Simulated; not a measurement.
**C_Si (+1) in a 72-atom cell of SiO2 (P3_121)**

Wanted: the geometry of C_Si at charge +1 in SiO2 (P3_121), and the states that it brings. We take a cell of 72 host atoms with 1 Si taken out and 1 C put in.

Main program and level: unnamed code; plane-wave PAW DFT, r2SCAN; relaxation and single points of a defect supercell at fixed charge in a uniform background.

**1. Starting point**

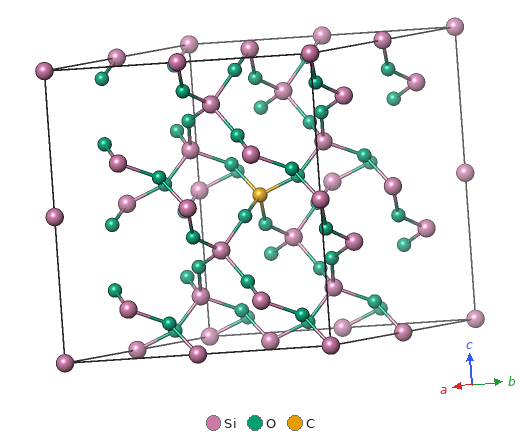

Start, viewed slightly off an axis; silicon pink, oxygen teal, carbon orange. Bonds to atoms that aren't drawn are left out. Some periodic images of atoms are drawn too.

The cell holds 72 atoms: 23 Si, 48 O and 1 C. Its edges and angles: a = 9.842 Å, b = 9.842 Å, c = 10.833 Å, α = 90.0°, β = 90.0°, γ = 120.0°. It derives from SiO2 (space group P3_121). Nearest the centre at fractional (0.266, 0.266, 0.500): C10 at 0.00 Å, O9 at 1.61 Å, O14 at 1.61 Å, O16 at 1.62 Å, O4 at 1.62 Å, Si30 at 3.06 Å, Si38 at 3.06 Å, Si12 at 3.06 Å. The cell carries charge +1.

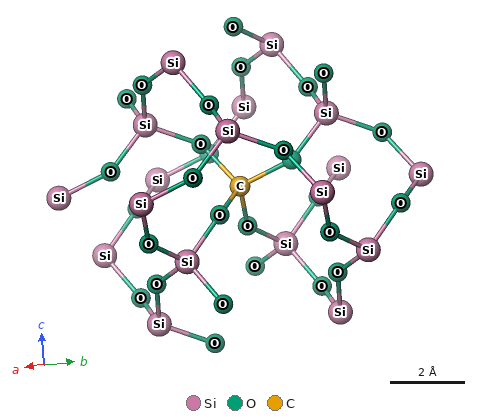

The atoms within 5 Å of the centre.

Structure file:

```xyz
72
Lattice="9.8422 0.0000 0.0000 -4.9211 8.5236 0.0000 0.0000 0.0000 10.8331" Properties=species:S:1:pos:R:3 pbc="T T T"
Si    1.3066    2.2631    0.0000
Si   -1.1539    1.9987    3.6110
Si    2.3079    0.0000    1.8055
O     0.3072    1.7610    4.2497
O     0.7818    3.6474    0.6387
O    -1.0891    3.1152    2.4442
O     1.3715    1.1466    1.1668
O     3.2424    0.6144    2.9723
O     2.7678    2.5008    4.7778
C     1.3066    2.2631    5.4165
Si   -1.1539    1.9987    9.0276
Si    2.3079    0.0000    7.2220
O     0.3072    1.7610    9.6663
O     0.7818    3.6474    6.0552
O    -1.0891    3.1152    7.8608
O     1.3715    1.1466    6.5833
O     3.2424    0.6144    8.3889
O     2.7678    2.5008   10.1944
Si   -1.1539    6.5249    0.0000
Si   -3.6145    6.2605    3.6110
Si   -0.1527    4.2618    1.8055
O    -2.1533    6.0228    4.2497
O    -1.6787    7.9092    0.6387
O    -3.5496    7.3770    2.4442
O    -1.0891    5.4084    1.1668
O     0.7818    4.8762    2.9723
O     0.3072    6.7626    4.7778
Si   -1.1539    6.5249    5.4165
Si   -3.6145    6.2605    9.0276
Si   -0.1527    4.2618    7.2220
O    -2.1533    6.0228    9.6663
O    -1.6787    7.9092    6.0552
O    -3.5496    7.3770    7.8608
O    -1.0891    5.4084    6.5833
O     0.7818    4.8762    8.3889
O     0.3072    6.7626   10.1944
Si    6.2277    2.2631    0.0000
Si    3.7672    1.9987    3.6110
Si    7.2290    0.0000    1.8055
O     5.2283    1.7610    4.2497
O     5.7029    3.6474    0.6387
O     3.8320    3.1152    2.4442
O     6.2926    1.1466    1.1668
O     8.1635    0.6144    2.9723
O     7.6889    2.5008    4.7778
Si    6.2277    2.2631    5.4165
Si    3.7672    1.9987    9.0276
Si    7.2290    0.0000    7.2220
O     5.2283    1.7610    9.6663
O     5.7029    3.6474    6.0552
O     3.8320    3.1152    7.8608
O     6.2926    1.1466    6.5833
O     8.1635    0.6144    8.3889
O     7.6889    2.5008   10.1944
Si    3.7672    6.5249    0.0000
Si    1.3066    6.2605    3.6110
Si    4.7684    4.2618    1.8055
O     2.7678    6.0228    4.2497
O     3.2424    7.9092    0.6387
O     1.3715    7.3770    2.4442
O     3.8320    5.4084    1.1668
O     5.7029    4.8762    2.9723
O     5.2283    6.7626    4.7778
Si    3.7672    6.5249    5.4165
Si    1.3066    6.2605    9.0276
Si    4.7684    4.2618    7.2220
O     2.7678    6.0228    9.6663
O     3.2424    7.9092    6.0552
O     1.3715    7.3770    7.8608
O     3.8320    5.4084    6.5833
O     5.7029    4.8762    8.3889
O     5.2283    6.7626   10.1944
```

Known beforehand: the electronic dielectric constant, (2.49, 2.49, 2.52), and the static one, (4.64, 4.64, 4.86), computed on the host (DFPT, PBEsol, on the r2SCAN cell), and a cell off the functional's own equilibrium shifts the ionic part.

The cell's shortest repeat is 9.8 Å.

Spin is on, and the cell's moment is fixed at 1 μB.

**2. Relaxing the atoms, r2SCAN**

Random displacements of about 0.05 Å break the site symmetry at the start, so that the relaxation can reach a distorted minimum if there is one. Forces are taken at one point at (¼, ¼, ¼). The cell holds 1 electron fewer than the neutral one, with a uniform background that keeps it neutral on the whole. The electron count is odd, so at least one spin is unpaired; this run locks the moment at 1 μB.

Input file qp1_M1.relax/input.yaml:

```yaml
crystal:
  lattice:
    - [4.92110207, 0.0, 0.0]
    - [-2.46055103, 4.2617994, 0.0]
    - [0.0, 0.0, 5.41653476]
  atoms:
    - { symbol: Si, position: [0.53102872, 0.53102872, 0.0] }
    - { symbol: Si, position: [0.0, 0.46897128, 0.66666667] }
    - { symbol: Si, position: [0.46897128, 0.0, 0.33333333] }
    - { symbol: O, position: [0.26903805, 0.413213, 0.78458424] }
    - { symbol: O, position: [0.586787, 0.85582505, 0.11791757] }
    - { symbol: O, position: [0.14417495, 0.73096195, 0.4512509] }
    - { symbol: O, position: [0.413213, 0.26903805, 0.21541576] }
    - { symbol: O, position: [0.73096195, 0.14417495, 0.5487491] }
    - { symbol: O, position: [0.85582505, 0.586787, 0.88208243] }
  supercell: [2, 2, 2]
  defects: [{ substitution: { at: 9, symbol: C } }]
total_charge: 1
basis:
  ecutwfc: 500
  xc_grid: 2
hamiltonian:
  xc: r2scan
  pseudopotentials: { kind: paw, paw: { folder: soft_1 } }
kpoints:
  mp_grid: { grid: [1, 1, 1], shift: [0.25, 0.25, 0.25] }
magnetization:
  spin_polarized: true
  initial_magnetization: 1
  spin_locking: { lock_magnetization: hard }
scf:
  occupations: { method: fixed }
  max_iter: 100
output:
  forces: true
  charged_corrections: { epsilon: [2.49, 2.49, 2.52], static_epsilon: [4.64, 4.64, 4.86] }
relax:
  f_tol: 0.02
  max_steps: 80
  random_displacement: { amplitude: 0.05, seed: 7419 }
checkpoint:
  write: "../qp1_M1.relax.run"
  compress: false
  write_wavefunctions: true
  write_every: 100000
```

Launch:

```console
$ dft run input.yaml --threads 4 --pin off --max-ram 7536MiB --backend cpu --events-out ev --progress --plain --runs-dir out
```

Numbers of over 12 decimals in the logs are rounded to 6 here.

Log:

```text
[... repeated set-up lines and file paths are left out, and long positions are rounded to six places ...]
Warning: This run holds its total moment fixed (magnetization.spin_locking.lock_magnetization: hard) and mixes its density by anderson or broyden (scf.mixing.algorithm, typed or taken by auto). [...]
Engine: dft, aarch64-unknown-linux-gnu
Pseudopotentials: kind: paw
Pseudopotential: Si, paw, valence charge 4, recommended cutoff 500 eV (meta_gga), soft_1/Si.paw
Pseudopotential: O, paw, valence charge 6, recommended cutoff 500 eV (meta_gga), soft_1/O.paw
Pseudopotential: C, paw, valence charge 4, recommended cutoff 500 eV (meta_gga), soft_1/C.paw
Functional definition: r2SCAN
  parameter k0 = 0.174
  parameter k1 = 0.065
  parameter a1 = 4.9479
  exchange = r2scan_x(k0 = k0, k1 = k1, a1 = a1)
  correlation = r2scan_c
Crystal: 72 atoms, lattice volume = 908.797 Å³
Basis set: ecut = 500 eV, 23025 PW (Γ), exchange–correlation on 144×144×160 points (8 copies of the dense FFT grid, shifted against one another)
Bands: 264, of which v1, the nominal top of the filled ones, is band 192 counted from 1 (191 counted from 0)
Symmetry: 1 space group operations
k-points: 1
Non-local potential: Si, projectors of the file, l = 0: 2, l = 1: 2, l = 2: 1
Non-local potential: O, projectors of the file, l = 0: 2, l = 1: 2, l = 2: 1
Non-local potential: C, projectors of the file, l = 0: 2, l = 1: 2, l = 2: 1
PAW form: soft (Blöchl's): semilocal exchange-correlation on the pseudo side does not see the compensation charge
PAW frozen core: Si, regenerated for the run's functional (the file was generated under x = pbe(κ = 0.804, μ = 0.219515), c = pbe(β = 0.066725))
PAW frozen core: O, regenerated for the run's functional (the file was generated under x = pbe(κ = 0.804, μ = 0.219515), c = pbe(β = 0.066725))
PAW frozen core: C, regenerated for the run's functional (the file was generated under x = pbe(κ = 0.804, μ = 0.219515), c = pbe(β = 0.066725))
PAW one-centre angular grid: Si, 302 points (default); XC on 160 Gauss nodes
PAW one-centre angular grid: O, 302 points (default); XC on 160 Gauss nodes
PAW one-centre angular grid: C, 302 points (default); XC on 219 of its mesh's 2255 points in the sphere
Initial density: superposition of atomic densities (chi_scale 0.1, normalization cell, long waves kept (reshape's long-wave potential 0.20 eV rms))
Starting moments: Σ|m| = 1 μB on 72 of 72 sites
Initial wavefunctions: pseudopotential atomic-orbital guess
Functional: x = r2scan, c = r2scan; τ floored in thin density (d = 2e-4 eV/Å³)
SCF iter   1: F=—  HF=-42357.922219 eV  |F-HF|=—  |Δ(HF+E_count)|=         —  Δρ=6.86e-2 (↑6.79e-2 ↓6.86e-2)  dr2=1.58e2  dr2_τ=4.19e0  dr2_m=3.18e-1  M=1.000 μB ∫|m|=1.049 μB  β_m=1.20  ethr=3.10e-3  ⟨swp⟩=7.0  Hψ=1750  notcnv=0  defer=138
preconditioner: auto → Resta (q_TF=auto, 2.362 Å⁻¹)  ε∞=2.6  [insulator: Δε(μ)=0.144 eV  Ē_g=19.101 eV  n_scr=212 (ndim 8)  ℏωp=24.1 eV  f_vac=0.007  ε∞_Penn≈2.6]
spin=Collinear: Resta preconditioning applied to the charge; magnetization (m = ρ↑ − ρ↓) channel mixes plain (no charge-response kernel on spin).
SCF iter   2: F=—  HF=-42325.656183 eV  |F-HF|=—  |Δ(HF+E_count)|=    3.23e1  Δρ=3.29e-2 (↑3.29e-2 ↓3.28e-2)  dr2=3.85e1  dr2_τ=4.58e-1  dr2_m=5.37e-2  M=1.000 μB ∫|m|=1.152 μB  β_m=1.20  ethr=3.10e-3  ⟨swp⟩=3.0  Hψ=949  notcnv=0  defer=138  κ⁻¹=1.0e0(r=1)
SCF iter   3: F=—  HF=-42322.872713 eV  |F-HF|=—  |Δ(HF+E_count)|=    2.78e0  Δρ=2.18e-2 (↑1.68e-2 ↓2.18e-2)  dr2=6.73e0  dr2_τ=1.46e-1  dr2_m=4.10e-1  M=1.000 μB ∫|m|=1.311 μB  β_m=1.20  ethr=3.10e-3  ⟨swp⟩=3.0  Hψ=911  notcnv=0  defer=141  κ⁻¹=9.2e-2(r=2)
SCF iter   4: F=—  HF=-42323.122410 eV  |F-HF|=—  |Δ(HF+E_count)|=   2.50e-1  Δρ=1.45e-2 (↑1.32e-2 ↓1.45e-2)  dr2=3.51e0  dr2_τ=7.03e-2  dr2_m=1.05e-1  M=1.000 μB ∫|m|=1.222 μB  β_m=1.20  ethr=1.76e-3  ⟨swp⟩=2.0  Hψ=396  notcnv=0  defer=141  κ⁻¹=3.0e-2(r=3)
SCF iter   5: F=—  HF=-42323.341810 eV  |F-HF|=—  |Δ(HF+E_count)|=   2.19e-1  Δρ=1.04e-2 (↑8.73e-3 ↓1.04e-2)  dr2=1.59e0  dr2_τ=3.92e-2  dr2_m=1.10e-1  M=1.000 μB ∫|m|=1.216 μB  β_m=1.20  ethr=9.16e-4  ⟨swp⟩=3.0  Hψ=474  notcnv=0  defer=141  κ⁻¹=2.6e-2(r=4)
SCF iter   6: F=—  HF=-42323.514937 eV  |F-HF|=—  |Δ(HF+E_count)|=   1.73e-1  Δρ=6.11e-3 (↑5.13e-3 ↓6.11e-3)  dr2=6.38e-1  dr2_τ=1.42e-2  dr2_m=3.27e-2  M=1.000 μB ∫|m|=1.214 μB  β_m=1.20  ethr=4.16e-4  ⟨swp⟩=3.0  Hψ=659  notcnv=0  defer=141  κ⁻¹=8.0e-3(r=5)
SCF iter   7: F=—  HF=-42323.604957 eV  |F-HF|=—  |Δ(HF+E_count)|=   9.00e-2  Δρ=4.33e-3 (↑2.40e-3 ↓4.33e-3)  dr2=2.42e-1  dr2_τ=6.34e-3  dr2_m=3.51e-2  M=1.000 μB ∫|m|=1.205 μB  β_m=1.20  ethr=1.66e-4  ⟨swp⟩=2.0  Hψ=541  notcnv=0  defer=141  κ⁻¹=3.9e-3(r=6)
SCF iter   8: F=—  HF=-42323.636025 eV  |F-HF|=—  |Δ(HF+E_count)|=   3.11e-2  Δρ=2.76e-3 (↑1.07e-3 ↓2.76e-3)  dr2=1.11e-1  dr2_τ=2.00e-3  dr2_m=1.26e-2  M=1.000 μB ∫|m|=1.183 μB  β_m=1.20  ethr=6.32e-5  ⟨swp⟩=3.5  Hψ=703  notcnv=0  defer=141  κ⁻¹=4.9e-4(r=7)
SCF iter   9: F=—  HF=-42323.639795 eV  |F-HF|=—  |Δ(HF+E_count)|=   3.77e-3  Δρ=1.35e-3 (↑6.96e-4 ↓1.35e-3)  dr2=2.47e-2  dr2_τ=6.83e-4  dr2_m=4.04e-3  M=1.000 μB ∫|m|=1.177 μB  β_m=1.20  ethr=2.89e-5  ⟨swp⟩=3.0  Hψ=553  notcnv=0  defer=141  κ⁻¹=3.3e-4(r=8)
SCF iter  10: F=—  HF=-42323.643730 eV  |F-HF|=—  |Δ(HF+E_count)|=   3.93e-3  Δρ=1.00e-3 (↑4.85e-4 ↓1.00e-3)  dr2=1.75e-2  dr2_τ=3.27e-4  dr2_m=1.75e-3  M=1.000 μB ∫|m|=1.178 μB  β_m=1.20  ethr=6.46e-6  ⟨swp⟩=2.0  Hψ=620  notcnv=0  defer=141  κ⁻¹=1.7e-4(r=8)
SCF iter  11: F=—  HF=-42323.645519 eV  |F-HF|=—  |Δ(HF+E_count)|=   1.79e-3  Δρ=6.83e-4 (↑3.39e-4 ↓6.83e-4)  dr2=7.66e-3  dr2_τ=1.42e-4  dr2_m=8.19e-4  M=1.000 μB ∫|m|=1.175 μB  β_m=1.20  ethr=4.56e-6  ⟨swp⟩=2.0  Hψ=543  notcnv=0  defer=141  κ⁻¹=1.1e-3(r=8)
SCF iter  12: F=—  HF=-42323.647156 eV  |F-HF|=—  |Δ(HF+E_count)|=   1.64e-3  Δρ=7.00e-4 (↑2.63e-4 ↓7.00e-4)  dr2=6.83e-3  dr2_τ=1.28e-4  dr2_m=8.39e-4  M=1.000 μB ∫|m|=1.174 μB  β_m=1.20  ethr=2.00e-6  ⟨swp⟩=1.5  Hψ=462  notcnv=0  defer=140  κ⁻¹=4.2e-4(r=8)
SCF iter  13: F=—  HF=-42323.647855 eV  |F-HF|=—  |Δ(HF+E_count)|=   7.00e-4  Δρ=3.99e-4 (↑1.51e-4 ↓3.99e-4)  dr2=2.58e-3  dr2_τ=4.41e-5  dr2_m=3.02e-4  M=1.000 μB ∫|m|=1.173 μB  β_m=1.20  ethr=1.78e-6  ⟨swp⟩=2.0  Hψ=395  notcnv=0  defer=141  κ⁻¹=6.2e-4(r=8)
SCF iter  14: F=—  HF=-42323.648129 eV  |F-HF|=—  |Δ(HF+E_count)|=   2.73e-4  Δρ=1.97e-4 (↑7.97e-5 ↓1.97e-4)  dr2=5.22e-4  dr2_τ=1.15e-5  dr2_m=7.79e-5  M=1.000 μB ∫|m|=1.173 μB  β_m=1.20  ethr=6.75e-7  ⟨swp⟩=1.5  Hψ=547  notcnv=0  defer=141  κ⁻¹=2.8e-4(r=8)
[...]
SCF iter   7: F=—  HF=-42329.843311 eV  |F-HF|=—  |Δ(HF+E_count)|=   7.53e-4  Δρ=1.55e-5 (↑1.53e-5 ↓1.55e-5)  dr2=3.60e-6  dr2_τ=9.42e-8  dr2_m=1.09e-7  M=1.000 μB ∫|m|=1.178 μB  β_m=1.20  ethr=5.71e-9  ⟨swp⟩=2.0  Hψ=455  notcnv=0  defer=132  κ⁻¹=7.4e-4(r=6)
SCF iter   8: F=—  HF=-42329.843313 eV  |F-HF|=—  |Δ(HF+E_count)|=   1.29e-6  Δρ=9.43e-6 (↑7.61e-6 ↓9.43e-6)  dr2=1.60e-6  dr2_τ=3.02e-8  dr2_m=6.10e-8  M=1.000 μB ∫|m|=1.178 μB  β_m=1.20  ethr=9.41e-10  ⟨swp⟩=2.0  Hψ=579  notcnv=0  defer=132  κ⁻¹=1.4e-4(r=7)
SCF iter   9: F=—  HF=-42329.843313 eV  |F-HF|=—  |Δ(HF+E_count)|=   3.96e-7  Δρ=6.82e-6 (↑3.09e-6 ↓6.82e-6)  dr2=7.76e-7  dr2_τ=1.86e-8  dr2_m=8.11e-8  M=1.000 μB ∫|m|=1.178 μB  β_m=1.20  ethr=4.19e-10  ⟨swp⟩=2.0  Hψ=765  notcnv=0  defer=132  κ⁻¹=8.5e-5(r=8)
SCF iter  10: F=—  HF=-42329.843313 eV  |F-HF|=—  |Δ(HF+E_count)|=   1.13e-7  Δρ=1.89e-6 (↑1.53e-6 ↓1.89e-6)  dr2=6.93e-8  dr2_τ=1.54e-9  dr2_m=2.42e-9  M=1.000 μB ∫|m|=1.178 μB  β_m=1.20  ethr=2.61e-11  ⟨swp⟩=3.0  Hψ=1584  notcnv=0  κ⁻¹=4.5e-5(r=8)
SCF iter  11: F=—  HF=-42329.843313 eV  |F-HF|=—  |Δ(HF+E_count)|=   4.00e-8  Δρ=1.21e-6 (↑9.57e-7 ↓1.21e-6)  dr2=2.65e-8  dr2_τ=6.26e-10  dr2_m=1.10e-9  M=1.000 μB ∫|m|=1.178 μB  β_m=1.20  ethr=1.81e-11  ⟨swp⟩=3.0  Hψ=1254  notcnv=0  κ⁻¹=1.3e-5(r=8)
SCF iter  12: F=-42329.843313 eV  HF=-42329.843313 eV  |F-HF|=6.29e-9  |Δ(HF+E_count)|=   1.43e-8  Δρ=7.34e-7 (↑6.21e-7 ↓7.34e-7)  dr2=1.02e-8  dr2_τ=2.14e-10  dr2_m=2.86e-10  M=1.000 μB ∫|m|=1.178 μB  ethr=6.92e-12  ⟨swp⟩=2.0  Hψ=919  notcnv=0
SCF 8 converged in 12 iterations: F = -42329.843313 eV  dr2 = 1.02e-8
relax step   8: F+E_penalty+E_count = -42329.84331308 eV  Δ(F+E_penalty+E_count) = -1.643e-4 eV  max|allowed force component| = 1.708e-2 eV/Å  Δτ_max = 0.0050 Å  (12 SCF iters, accepted)
NSCF: frozen V_eff on 1 k-points
the band table was solved once a step of the walk had ended and its energy, with any forces and stress, was formed, with the checks that follow a solve (2815 applications of the Hamiltonian). They found nothing against the state; [...]
iter 1 solved again at ethr=2.64e-12 eV; its pass at ethr=3.10e-3 eV (dr2=1.01e-8 eV) is discarded
SCF iter   1: F=—  HF=-42329.843313 eV  |F-HF|=—  |Δ(HF+E_count)|=         —  Δρ=7.34e-7 (↑6.22e-7 ↓7.34e-7)  dr2=1.02e-8  dr2_τ=2.15e-10  dr2_m=2.83e-10  M=1.000 μB ∫|m|=1.178 μB  β_m=1.20  ethr=2.64e-12  ⟨swp⟩=2.0  Hψ=1850  notcnv=0
SCF iter   2: F=—  HF=-42329.843313 eV  |F-HF|=—  |Δ(HF+E_count)|=   3.37e-9  Δρ=5.90e-7 (↑4.68e-7 ↓5.90e-7)  dr2=5.74e-9  dr2_τ=1.51e-10  dr2_m=4.90e-10  M=1.000 μB ∫|m|=1.178 μB  β_m=1.20  ethr=2.64e-12  ⟨swp⟩=2.0  Hψ=919  notcnv=0  κ⁻¹=1.0e0(r=1)
SCF iter   3: F=-42329.843313 eV  HF=-42329.843313 eV  |F-HF|=3.46e-9  |Δ(HF+E_count)|=   1.83e-9  Δρ=3.77e-7 (↑3.68e-7 ↓3.77e-7)  dr2=3.55e-9  dr2_τ=6.47e-11  dr2_m=1.21e-11  M=1.000 μB ∫|m|=1.178 μB  ethr=1.50e-12  ⟨swp⟩=2.0  Hψ=903  notcnv=0
SCF 9 converged in 3 iterations: F = -42329.843313 eV  dr2 = 3.55e-9
NSCF: frozen V_eff on 1 k-points
the band table was solved once a step of the walk had ended and its energy, with any forces and stress, was formed, with the checks that follow a solve (1860 applications of the Hamiltonian). They found nothing against the state; [...]
SCF converged after 3 iterations
Stability not checked: this state was not tested for a lower state beside it, because the mixer in use, unlike msr1, does not test its closes by its own steps (another_mixer; see scf.mixing.algorithm and scf.lower_state_search)
Magnetization: 1.0000 μB (192.0000 up, 191.0000 down)
Absolute magnetization: 1.1776 μB (∫|ρ↑−ρ↓|, with the PAW one-centre terms)
Spin contamination: 0.0012 ħ² per cell (⟨S²⟩ above its minimum at these occupations)
Per-site moments (μB) at R_I (Å): [(-0.00048519, 0.663337), (-0.00122738, 0.662475), (-0.000305473, 0.664699), [... 69 left out ...]
Free energy (F): -42329.843313 eV
Harris-Foulkes:  -42329.843313 eV  (|F-HF|=3.46e-9)
Internal energy: -42329.843313 eV  (E = F + TS)
E sigma→0 (E₀):  -42329.843313 eV
Fermi energy:    1.909217 (↑ 1.877955, ↓ 1.909217) eV
--- Per-component energies (eV) ---
  E_band       = -2020.918056
  E_kinetic    = 9412.595876
  E_local      = -23887.841952  (includes V_loc(G=0)·N_el)
  E_nonlocal   = 2988.565595
  E_hartree    = 8778.890894
  E_xc         = -4696.478133
  E_vxc        = -6210.303883  (∫ρ·V_xc dr)
  E_paw        = -19983.570538  (= ΣΔE_a)
  E_vpaw       = -2271.468582  (= ΣTr[D̂ρ^β])
  E_aug_tail   = 0.013492  (compensation charges beyond the density's cutoff)
  E_vtau       = 389.739467  (kinetic-family band-sum trace: ∫τ·v_τ [+ j·A + Jᵃ·Aᵃ] dr)
  E_ewald      = -14938.702639
  E_core_change = -3.315909  (= ΣΔE_core)
  E_smearing   = -0.000000  (= −TS)
  E_closure    = -0.000000  (closes the sum)
  E_deformation_potential = 11.708434  (in the stress; not in F)
  Σ components = -42329.843313   (vs F -42329.843313, Δ=0.00e0)
--- Forces (eV/Å), atoms counted from 1 ---
  atom   1  Si     0.00554269    -0.00075953     0.00006083
  atom   2  Si    -0.00520496     0.00301248    -0.00863531
  [... 1 atom left out ...]
  atom   4  O      0.01553175    -0.00300013     0.00528491
  [... 4 atoms left out ...]
  atom   9  O      0.00673859     0.00010016    -0.00616721
  atom  10  C      0.00408331    -0.00906225    -0.00359944
  [... 1 atom left out ...]
  atom  12  Si     0.00228107    -0.00585642     0.00169911
  [... 1 atom left out ...]
  atom  14  O      0.00184762    -0.00263008     0.00732364
  [... 1 atom left out ...]
  atom  16  O     -0.00532557     0.00642958    -0.00653670
  [... 13 atoms left out ...]
  atom  30  Si    -0.00062770     0.01687702    -0.00794429
  [... 1 atom left out ...]
  atom  32  O     -0.00171721     0.00379530     0.00336151
  [... 5 atoms left out ...]
  atom  38  Si    -0.00606226    -0.00243234     0.00245696
  [... 34 atoms left out ...]
  max |Σ_I F_I| component: 1.29e-3 eV/Å
--- Charged-cell corrections in eV (Makov–Payne, q = +1.000 e, ε = [4.640, 4.640, 4.860]) ---
  F (periodic)     = -42329.843313  (uncorrected; the corrections below are reported, never added to it)
  E_corr1          = +0.447975  (monopole, q²α_M/2ε̄L, of the cell on which ε is isotropic)
  F Makov-Payne    = -42329.395339  (F + E_corr1; no measured alignment; for a localised charge, not one spread in a band: unchecked)
  no potential alignment in this run, which stands beside a crystal: run the host's input off dft write-host-input, and read the two finished runs by dft place-levels (neither reads a slab, a wire or a sheet, whose cell leaves a vacuum)
--- Band table (eV) ---
  k-point 0 ↑: bands = ["-20.9694", "-18.2570", "-18.2149", "-18.1365", [... 256 left out ...] "14.7584", "14.8420", "14.8718", "14.9644"]
  k-point 0 ↓: bands = ["-20.8632", "-18.2266", "-18.1617", "-18.1005", [... 256 left out ...] "14.7681", "14.8509", "14.8797", "14.9732"]
--- Relaxed structure (8 steps of the walk, 8 accepted, 0 SCFs on fresh bases) ---
  F+E_penalty+E_count = -42329.84331308 eV   max|allowed force component| = 1.708e-2 eV/Å
  atoms:
    - { symbol: Si, position: [0.258890, 0.259344, 0.000136] }
    - { symbol: Si, position: [0.009074, 0.234049, 0.343747] }
    [... 1 atom left out ...]
    - { symbol: O, position: [0.145446, 0.203079, 0.406994] }
    [... 4 atoms left out ...]
    - { symbol: O, position: [0.399962, 0.282956, 0.453886] }
    - { symbol: C, position: [0.258936, 0.258628, 0.499947] }
    [... 1 atom left out ...]
    - { symbol: Si, position: [0.234042, 0.008951, 0.657067] }
    [... 1 atom left out ...]
    - { symbol: O, position: [0.283508, 0.400138, 0.545257] }
    [... 1 atom left out ...]
    - { symbol: O, position: [0.204397, 0.146180, 0.593727] }
    [... 13 atoms left out ...]
    - { symbol: Si, position: [0.235313, 0.482214, 0.657525] }
    [... 1 atom left out ...]
    - { symbol: O, position: [0.277719, 0.916238, 0.557197] }
    [... 5 atoms left out ...]
    - { symbol: Si, position: [0.483147, 0.235027, 0.342179] }
    [... 34 atoms left out ...]
```

Run time: 6.4 min. Hardware: 4 threads of Arm Neoverse V2, shared host; peak memory 3.6 GiB.

(Part 1 of 2 ends here.)

[Logs are printed without paths, hosts, clocks, repeated set-up lines and the standing remarks that a program may print on its own settings, such as how far it seeks lower states.]

[Hosts, paths, dates, database ids (printed as entryN), source tags and the programs' standing remarks are cut or masked in the printed files.]

[A defect's name tells the site on which it was built; relaxed atoms can leave that site.]

[For some hosts the program warned that the k-mesh of the response run may be too coarse for force constants and the static dielectric constant; such warnings are not shown here.]
